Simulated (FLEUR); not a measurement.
# MnS (Rambergite): which magnetic order is lowest

Wanted: the moments of MnS (Rambergite) and the energy of each order that was tried.

Method: PBE; all-electron FLAPW, Dirac cores, scalar-relativistic bands, in FLEUR MaX-R8.1.

The database entry behind the starting cell differs from later determinations by our own check (about 0.3 % short against later determinations), so it need not match the best structure at ambient conditions.

**1. The starting structure**

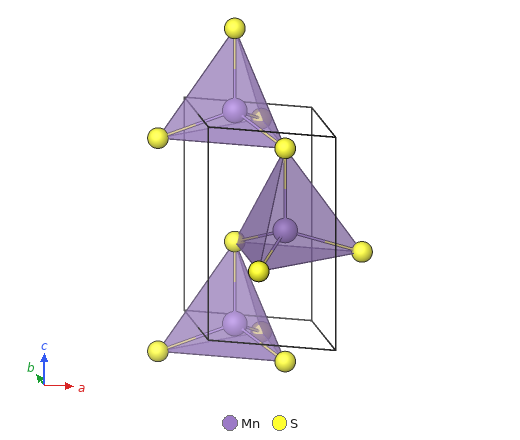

The cell as given, slightly off an axis (manganese light purple, sulfur yellow). Some periodic images of atoms are drawn too.

Coordinates:

```
Mn S
1.0
     3.97600    0.00000    0.00000
    -1.98800    3.44332    0.00000
     0.00000    0.00000    6.43200
Mn S
2 2
Cartesian
  0.0000 2.2955 0.0000
  1.9880 1.1478 3.2160
  0.0000 2.2955 2.4763
  1.9880 1.1478 5.6923
```

**2. Order 1, typed as ferro ++**

The parallel start is the test of whether parallel moments hold.

inpgen writes inp.xml from crystal.txt; cutoffs, mixing, functional, smearing and local orbitals are then set in the file. The k list default-1 (kpts.xml, not shown) is a Γ-centred 6×6×6 mesh; where the ranks do not divide the number of points, some are split in two of half the weight.

Contents of inp.xml:

```
<?xml version="1.0" encoding="UTF-8" standalone="no"?>
<fleurInput fleurInputVersion="0.39">
   <comment>
      MnS
   </comment>
   <calculationSetup>
      <cutoffs Kmax="4.29" Gmax="12.9" GmaxXC="12.9" numbands="0"/>
      <scfLoop itmax="90" minDistance="0.00002" maxIterBroyd="15" imix="Anderson" alpha="0.05" precondParam="0.0" spinf="2.0" sdNocoIR="T"/>
      <coreElectrons ctail="T" frcor="F" kcrel="0" coretail_lmax="0"/>
      <xcFunctional name="pbe" relativisticCorrections="F"/>
      <magnetism jspins="2"/>
      <soc l_soc="F" theta="0.0" phi="0.0" spav="F"/>
      <expertModes spex="0" secvar="F"/>
      <geometryOptimization l_f="F" forcealpha="1.0" forcemix="BFGS" epsdisp="0.00001" epsforce="0.00001"/>
      <ldaU l_linMix="F" mixParam="0.05" spinf="1.0"/>
   </calculationSetup>
   <cell>
      <bzIntegration valenceElectrons="42.0" mode="hist" fermiSmearingEnergy="0.00183747">
         <kPointListSelection listName="default-1"/>
         <xi:include xmlns:xi="http://www.w3.org/2001/XInclude" href="kpts.xml"> </xi:include>
      </bzIntegration>
      <xi:include xmlns:xi="http://www.w3.org/2001/XInclude" href="sym.xml"> </xi:include>
      <bulkLattice scale="1.0">
         <bravaisMatrix>
            <row-1>    7.5135510713529081     0.0000000000188973     0.0000000000000000</row-1>
            <row-2>   -3.7567755356859025     6.5069261004216132     0.0000000000000000</row-2>
            <row-3>    0.0000000000000000     0.0000000000000000    12.1547184334272007</row-3>
         </bravaisMatrix>
      </bulkLattice>
   </cell>
   <atomSpecies>
      <species name="Manganese 4.500" element="Mn" atomicNumber="25">
         <mtSphere radius="2.69" gridPoints="889" logIncrement="0.014"/>
         <atomicCutoffs lmax="10" lnonsphr="8"/>
         <electronConfig flipSpins="F">
            <coreConfig>(1s1/2) (2s1/2) (2p1/2) (2p3/2)</coreConfig>
            <valenceConfig>(3s1/2) (3p1/2) (3p3/2) (4s1/2) (3d3/2) (3d5/2)</valenceConfig>
            <stateOccupation state="(3d3/2)" spinUp="1.75" spinDown="0.25"/>
            <stateOccupation state="(3d5/2)" spinUp="3.0" spinDown="0.0"/>
         </electronConfig>
         <energyParameters s="4" p="4" d="3" f="4"/>
         <lo type="SCLO" l="0" n="3" eDeriv="0"/>
         <lo type="SCLO" l="1" n="3" eDeriv="0"/>
      </species>
      <species name="Sulfur (S)" element="S" atomicNumber="16">
         <mtSphere radius="1.75" gridPoints="579" logIncrement="0.02"/>
         <atomicCutoffs lmax="6" lnonsphr="4"/>
         <electronConfig flipSpins="F">
            <coreConfig>(1s1/2) (2s1/2) (2p1/2) (2p3/2)</coreConfig>
            <valenceConfig>(3s1/2) (3p1/2) (3p3/2)</valenceConfig>
            <stateOccupation state="(3p1/2)" spinUp="0.666667" spinDown="0.666667"/>
            <stateOccupation state="(3p3/2)" spinUp="1.333333" spinDown="1.333333"/>
         </electronConfig>
         <energyParameters s="3" p="3" d="3" f="4"/>
      </species>
   </atomSpecies>
   <atomGroups>
      <atomGroup species="Manganese 4.500">
         <relPos label="                   1">1.000/3.000 -1.000/3.000 .0000000000</relPos>
         <relPos label="                   2">-1.000/3.000 1.000/3.000 1.000/2.000</relPos>
         <force calculate="T" relaxXYZ="TTT"/>
      </atomGroup>
      <atomGroup species="Sulfur (S)">
         <relPos label="                   3">1.000/3.000 -1.000/3.000 .3850000000</relPos>
         <relPos label="                   4">-1.000/3.000 1.000/3.000 -.1150000000</relPos>
         <force calculate="T" relaxXYZ="TTT"/>
      </atomGroup>
   </atomGroups>
   <output dos="F" band="F" slice="F">
      <bandDOS minEnergy="-.5*Htr" maxEnergy="0.5*Htr" sigma="0.015" storeEVData="T"/>
      <plotting iplot="0" polar="F">
         <plot TwoD="T" vec1="  1.0  0.0  0.0" vec2="  0.0  1.0  0.0" vec3="  0.0  0.0  1.0" zero="  0.0  0.0  0.0" file="plot"/>
      </plotting>
      <moessbauerParams electricFieldGradient="F" isomerShift="F" coreHyperfine="F" valenceHyperfine="F"/>
   </output>
</fleurInput>
```

Contents of crystal.txt:

```
MnS
&input film=F cartesian=F /
3.97599999997  0.00000000001  0.00000000000
-1.98799999999  3.44331700542  0.00000000000
0.00000000000  0.00000000000  6.43200000000
1.8897261246
1.0 1.0 1.0

4
25 0.33333333333  0.66666666667  0.00000000000 : 4.500
25 0.66666666667  0.33333333333  0.50000000000 : 4.500
16 0.33333333333  0.66666666667  0.38500000000
16 0.66666666667  0.33333333333  0.88500000000

&kpt div1=6 div2=6 div3=6 gamma=T /
```

The run is started by

```sh
OMP_NUM_THREADS=1 inpgen -f crystal.txt > inpgen.log  # inp.xml is then edited as shown
OMP_NUM_THREADS=1 mpirun -n 4 fleur_MPI > fleur.log
```

Output:

```text
Welcome to FLEUR        (www.flapw.de)
      MaX-Release 8.1          (www.max-centre.eu)

 ========== k-point set info ==========
 Selected k-point list: default-1
 k-point list type: mesh
 6 x 6 x 6
 Number of k points: 28

 ------------Calculation Setup---------------------------
 Number of MPI-tasks      :            4
 Number of PE/node        :            4
 Number of OMP-threads    :            1
 k-points in parallel     :            4
 pe's per k-point         :            1
 No of k-point loops      :            7
 Eigenvalue solver        :       lapack
 Number of basis functions:          832
 Approximate size of matrices (H+S) per k-point:         0.021 GB
 --------------------------------------------------------
 Iteration:     1   Distance:       9.03600661 me/bohr^3
 Iteration:     2   Distance:       8.29200074 me/bohr^3
 Iteration:     3   Distance:       4.70611856 me/bohr^3
 Iteration:     4   Distance:       3.67137670 me/bohr^3
 Iteration:     5   Distance:       2.12566347 me/bohr^3
 Iteration:     6   Distance:       0.46889985 me/bohr^3
 Iteration:     7   Distance:       0.39845786 me/bohr^3
 Iteration:     8   Distance:       0.09996270 me/bohr^3
 Iteration:     9   Distance:       0.06639765 me/bohr^3
 Iteration:    10   Distance:       0.01416503 me/bohr^3
 Iteration:    11   Distance:       0.00910490 me/bohr^3
 Iteration:    12   Distance:       0.00380605 me/bohr^3
 Iteration:    13   Distance:       0.00327024 me/bohr^3
 Iteration:    14   Distance:       0.00066810 me/bohr^3
 Iteration:    15   Distance:       0.00051247 me/bohr^3
 Iteration:    16   Distance:       0.00049146 me/bohr^3
 Iteration:    17   Distance:       0.00033757 me/bohr^3
 Iteration:    18   Distance:       0.00011792 me/bohr^3
 Iteration:    19   Distance:       0.00003065 me/bohr^3
 Iteration:    20   Distance:       0.00000856 me/bohr^3

 ********************************************************************
 Run finished successfully
 Stop message:
   all done
 ********************************************************************

--- out.xml (last complete iteration) ---
<iteration numberForCurrentRun="   20" overallNumber="   20">
         <energyParameters units="Htr">
            <atomicEP atomType="1" spin="1" branch="4s" branchLowest="-2.82" branchHighest="1.02" value="0.0609704525"/>
            <atomicEP atomType="1" spin="1" branch="4p" branchLowest="-1.67" branchHighest="1.48" value="0.1996741329"/>
            <atomicEP atomType="1" spin="1" branch="3d" branchLowest="-9.99" branchHighest="0.14" value="0.0689013213"/>
            <atomicEP atomType="1" spin="1" branch="4f" branchLowest="-9.99" branchHighest="2.49" value="0.5161878838"/>
            <loAtomicEP atomType="1" spin="1" branch="3s" branchLowest="-26.94" branchHighest="-2.82" value="-2.8257756522"/>
            <loAtomicEP atomType="1" spin="1" branch="3p" branchLowest="-22.75" branchHighest="-1.67" value="-1.6775475350"/>
            <atomicEP atomType="2" spin="1" branch="3s" branchLowest="-7.37" branchHighest="1.29" value="-0.4613591345"/>
            <atomicEP atomType="2" spin="1" branch="3p" branchLowest="-5.34" branchHighest="1.88" value="-0.2276324692"/>
            <atomicEP atomType="2" spin="1" branch="3d" branchLowest="-9.99" branchHighest="2.38" value="-0.0190865720"/>
            <atomicEP atomType="2" spin="1" branch="4f" branchLowest="-9.99" branchHighest="5.74" value="0.1457200429"/>
            <atomicEP atomType="1" spin="2" branch="4s" branchLowest="-2.65" branchHighest="1.14" value="0.1139377013"/>
            <atomicEP atomType="1" spin="2" branch="4p" branchLowest="-1.50" branchHighest="1.60" value="0.2423809621"/>
            <atomicEP atomType="1" spin="2" branch="3d" branchLowest="-9.99" branchHighest="0.31" value="0.2109765250"/>
            <atomicEP atomType="1" spin="2" branch="4f" branchLowest="-9.99" branchHighest="2.61" value="0.5500021031"/>
            <loAtomicEP atomType="1" spin="2" branch="3s" branchLowest="-26.87" branchHighest="-2.65" value="-2.6530814589"/>
            <loAtomicEP atomType="1" spin="2" branch="3p" branchLowest="-22.70" branchHighest="-1.50" value="-1.5079876726"/>
            <atomicEP atomType="2" spin="2" branch="3s" branchLowest="-7.37" branchHighest="1.29" value="-0.4543877578"/>
            <atomicEP atomType="2" spin="2" branch="3p" branchLowest="-5.34" branchHighest="1.89" value="-0.2208892348"/>
            <atomicEP atomType="2" spin="2" branch="3d" branchLowest="-9.99" branchHighest="2.38" value="-0.0124749494"/>
            <atomicEP atomType="2" spin="2" branch="4f" branchLowest="-9.99" branchHighest="5.74" value="0.1523190192"/>
         </energyParameters>
         <bandgap value="0.0409050925" units="eV"/>
         <sumValenceSingleParticleEnergies value="-29.8864197646" units="Htr"/>
         <FermiEnergy value="0.1898883691" units="Htr"/>
         <valenceDensity>
            <mtCharges spin="1">
               <mtCharge atomType="1" total="9.3875698" s="1.2524663" p="3.3034806" d="4.7879622" f="0.0310816"/>
               <mtCharge atomType="2" total="1.5699065" s="0.5513542" p="0.9991500" d="0.0180268" f="0.0011683"/>
            </mtCharges>
            <mtCharges spin="2">
               <mtCharge atomType="1" total="4.8518762" s="1.1811183" p="3.1971401" d="0.4328251" f="0.0286639"/>
               <mtCharge atomType="2" total="1.4727425" s="0.5408481" p="0.9290340" d="0.0026989" f="0.0001061"/>
            </mtCharges>
            <spinDependentCharge spin="1" total="25.9591653" interstitial="4.0442127" mtSpheres="21.9149527"/>
            <spinDependentCharge spin="2" total="16.0408347" interstitial="3.3915974" mtSpheres="12.6492373"/>
            <totalCharge value="42.0000000000"/>
         </valenceDensity>
         <coreStates atomType="     1" atomicNumber=" 25" spin="1" kinEnergy="    526.6777316160" eigValSum="   -331.0280250565" lostElectrons=" 0.000000">
            <state n="1" l="0" j="0.5" energy="-235.8180493596" weight="1.0000000000"/>
            <state n="2" l="0" j="0.5" energy="-26.9427286867" weight="1.0000000000"/>
            <state n="2" l="1" j="0.5" energy="-23.0108488809" weight="1.0000000000"/>
            <state n="2" l="1" j="1.5" energy="-22.6281990647" weight="2.0000000000"/>
         </coreStates>
         <coreStates atomType="     1" atomicNumber=" 25" spin="2" kinEnergy="    527.4042544897" eigValSum="   -330.8000903727" lostElectrons=" 0.000000">
            <state n="1" l="0" j="0.5" energy="-235.8182348141" weight="1.0000000000"/>
            <state n="2" l="0" j="0.5" energy="-26.8733272402" weight="1.0000000000"/>
            <state n="2" l="1" j="0.5" energy="-22.9588925924" weight="1.0000000000"/>
            <state n="2" l="1" j="1.5" energy="-22.5748178630" weight="2.0000000000"/>
         </coreStates>
         <coreStates atomType="     2" atomicNumber=" 16" spin="1" kinEnergy="    193.7963508953" eigValSum="   -111.4090515254" lostElectrons=" 0.000690">
            <state n="1" l="0" j="0.5" energy="-87.9979687243" weight="1.0000000000"/>
            <state n="2" l="0" j="0.5" energy="-7.3747004179" weight="1.0000000000"/>
            <state n="2" l="1" j="0.5" energy="-5.3763701639" weight="1.0000000000"/>
            <state n="2" l="1" j="1.5" energy="-5.3300061096" weight="2.0000000000"/>
         </coreStates>
         <coreStates atomType="     2" atomicNumber=" 16" spin="2" kinEnergy="    193.7961675918" eigValSum="   -111.4030570444" lostElectrons=" 0.000687">
            <state n="1" l="0" j="0.5" energy="-87.9970218769" weight="1.0000000000"/>
            <state n="2" l="0" j="0.5" energy="-7.3736592796" weight="1.0000000000"/>
            <state n="2" l="1" j="0.5" energy="-5.3750332774" weight="1.0000000000"/>
            <state n="2" l="1" j="1.5" energy="-5.3286713053" weight="2.0000000000"/>
         </coreStates>
         <allElectronCharges>
            <spinDependentCharge spin="1" total="45.9591653" interstitial="4.0455518" mtSpheres="41.9136135"/>
            <spinDependentCharge spin="2" total="36.0408347" interstitial="3.3929310" mtSpheres="32.6479037"/>
            <totalCharge value="81.9999999852"/>
         </allElectronCharges>
         <magneticMomentsInMTSpheres units="muBohr">
            <globalMagMoment atomType="1" vec="0.00000   0.00000   4.53569"/>
            <localMagMoment atomType="1" vec="0.00000   0.00000   4.53569"/>
            <globalMagMoment atomType="2" vec="0.00000   0.00000   0.09716"/>
            <localMagMoment atomType="2" vec="0.00000   0.00000   0.09716"/>
         </magneticMomentsInMTSpheres>
         <moessbauerParams unitsHFF="kG" unitsIS="e/bohr^3" unitsEFG="Htr/bohr^2">
         </moessbauerParams>
         <totalEnergy value="    -3115.7786713905" units="Htr">
            <sumOfEigenvalues value="    -1799.1668677626">
               <coreElectrons value="-1769.2804479979"/>
               <valenceElectrons value="-29.8864197646"/>
            </sumOfEigenvalues>
            <densityCoulombPotentialIntegral value="-4745.4812577785"/>
            <densityEffectivePotentialIntegral value="-4947.7343042322"/>
            <chargeDenXCDenIntegral value="-156.0742249735"/>
            <FockExchangeEnergyValence value="0.0000000000"/>
            <FockExchangeEnergyCore value="0.0000000000"/>
            <atomTypeDependentContributions atomType="1">
               <electronNucleiInteractionDifferentMTs value="2765.6026641221"/>
               <MadelungTerm value="-11.7685612713"/>
            </atomTypeDependentContributions>
            <atomTypeDependentContributions atomType="2">
               <electronNucleiInteractionDifferentMTs value="932.8171675041"/>
               <MadelungTerm value="-25.3428610999"/>
            </atomTypeDependentContributions>
            <tkbTimesEntropy value="0.0003045504"/>
            <freeEnergy value="-3115.7789759409"/>
            <extrapolationTo0K value="-3115.7788236657"/>
         </totalEnergy>
         <densityConvergence units="me/bohr^3">
            <chargeDensity spin="1" distance="0.0000045160"/>
            <chargeDensity spin="2" distance="0.0000052131"/>
            <overallChargeDensity distance="0.0000085557"/>
            <spinDensity distance="0.0000046842"/>
         </densityConvergence>
      </iteration>
```

Run time: 3.2 min. Hardware: 4 MPI ranks of Arm Neoverse V1, shared host; peak memory 0.38 GiB; 13 min of CPU time.

Spin moment in the muffin-tin sphere by atom:

```csv
atom,spin moment in the muffin-tin sphere (μB)
Mn1,4.54
Mn2,4.54
S3,0.10
S4,0.10
```

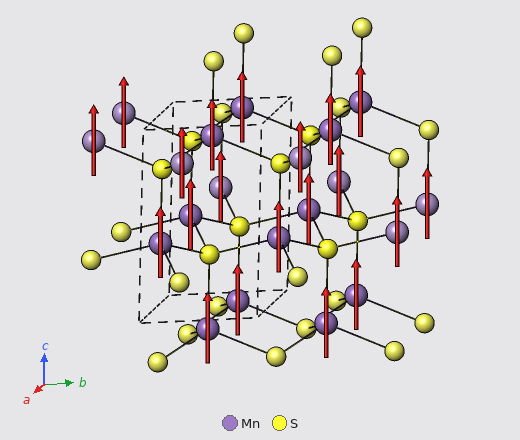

Spin moment in the muffin-tin sphere as arrows, the longest 4.54 μB. Up and down stand for the sign. Arrows give size and sign along the axis of quantisation, drawn up and down the page. 2×2×1 cells are drawn. Some periodic images of atoms are drawn too.

This step gave:

* free energy: -84784.6652 eV
* program's band gap on this mesh (in a metal only a level spacing): 0.04091 eV
* magnetization: 9.918 μB
* final state: ferromagnetic

After 20 cycles the largest moment stands at 4.54 μB.

(Part 1 of 3 ends here.)

[Logs and program files are shortened in this print: banners, set-up blocks, solver, clock and traceback lines can be left out without a mark of their own.]

[Logs are printed without paths, hosts, clocks, repeated set-up lines and the standing remarks that a program may print on its own settings, such as how far it seeks lower states.]

[Hosts, paths, dates, database ids (printed as entryN), source tags and the programs' standing remarks are cut or masked in the printed files.]

[Where a cell is said to come from a database of computed structures, the database is the Materials Project.]
